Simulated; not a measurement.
Li2EuGeS4, space group I-42m: site moment.

Method: PBEsol with U = 4.8 eV on Eu f; plane-wave spin-polarised DFT, collinear, default PAW files, self-consistent single point. Run with cutoff 420 eV, 4×8×8 k-mesh, Fermi-Dirac occupations, smearing width 0.1 eV, search for lower states off, initial order antiferro q=(1/2,1/2,1/2) +-, supercell matrix ([2, 0, 0], [1, 1, 0], [1, 0, 1]), start orbitals atoms, PAW set soft 2, starting moments on Eu, summing to 0 μB. Functional: PBEsol with U = 4.8 eV on Eu f. The state is antiferromagnetic and need not be the lowest. The cell is a database entry; whether it is the phase that this substance takes at low temperature was not checked, so the results belong to this structure alone. The program's own search for lower states was off in the run that this rests on. The 4f shell is half filled, so it carries no orbital moment to first order.

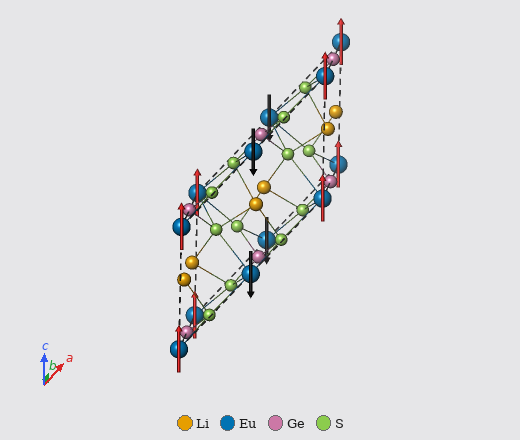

Site moment as arrows, the longest 6.90 μB. Up and down stand for the sign. Arrows give size and sign along the axis of quantisation, drawn up and down the page. The two directions have two colours. Bonds to atoms that aren't drawn are left out. Some periodic images of atoms are drawn too.

Q: What does this show?

By Hund's rule a half-filled 4f shell holds seven parallel spins, so Eu carries about 7 μB. Opposed moments of equal size cancel, so the cell has no net moment. Symmetry leaves 4 kinds of site among the 16 atoms, and equivalent atoms carry values of equal size. Of the site moment by atom, the largest in size is -6.90 μB, on Eu6.

Site moment by atom:

```
atom  site moment (μB)
 Li1              0.00
 Li2              0.00
 Li3              0.00
 Li4              0.00
 Eu5              6.90
 Eu6             -6.90
 Ge7              0.00
 Ge8              0.00
  S9              0.00
 S10              0.00
 S11              0.00
 S12              0.00
 S13              0.00
 S14              0.00
 S15              0.00
 S16              0.00
```

Run time: 1.7 min on 4 threads of Arm Neoverse V1, shared host (SCF, PBEsol+U, spin-polarised, Li2EuGeS4, 16 atoms, k-mesh 4×8×8, cutoff 420 eV).

[Logs and program files are shortened in this print: banners, set-up blocks, solver, clock and traceback lines can be left out without a mark of their own.]

[Logs are printed without paths, hosts, clocks, repeated set-up lines and the standing remarks that a program may print on its own settings, such as how far it seeks lower states.]

[Hosts, paths, dates, database ids (printed as entryN), source tags and the programs' standing remarks are cut or masked in the printed files.]

[Where a cell is said to come from a database of computed structures, the database is the Materials Project.]
